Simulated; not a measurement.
# Unstable phonons of NbN

NbN, cubic, space group Fm3̄m (No. 225), with a = 4.411 Å. The plot shows phonons computed with r²SCAN from force constants that density-functional perturbation theory gave on 4 × 4 × 4 wavevectors (a plane-wave cutoff of 500 eV and 20 × 20 × 20 k-points), at the computed lattice constants.

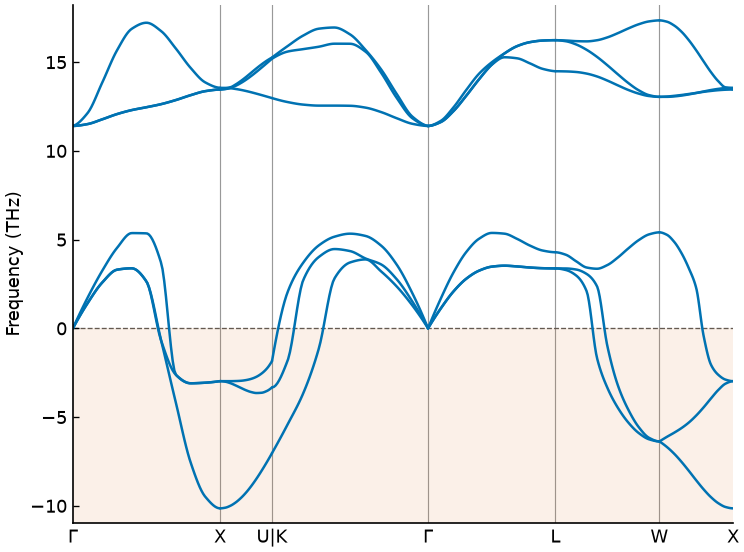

What lies below zero in the plot are imaginary frequencies. Three branches dip below zero; the softest mode has 10.15i THz, at X. A static lattice of this kind isn't a minimum of the energy with r²SCAN: displacing the atoms along the softest mode lowers it. In it Nb has 71 % of the kinetic energy. Interpolated over the whole Brillouin zone, roughly 19 % of the modes are imaginary.

Cost of the run (DFPT phonons, r2SCAN, NbN, 2 atoms, k-mesh 20×20×20, cutoff 500 eV, q-mesh 4×4×4): 1.7 h of wall time on 4 threads of Intel Xeon at 2.50GHz (Skylake/Cascade Lake), shared host.
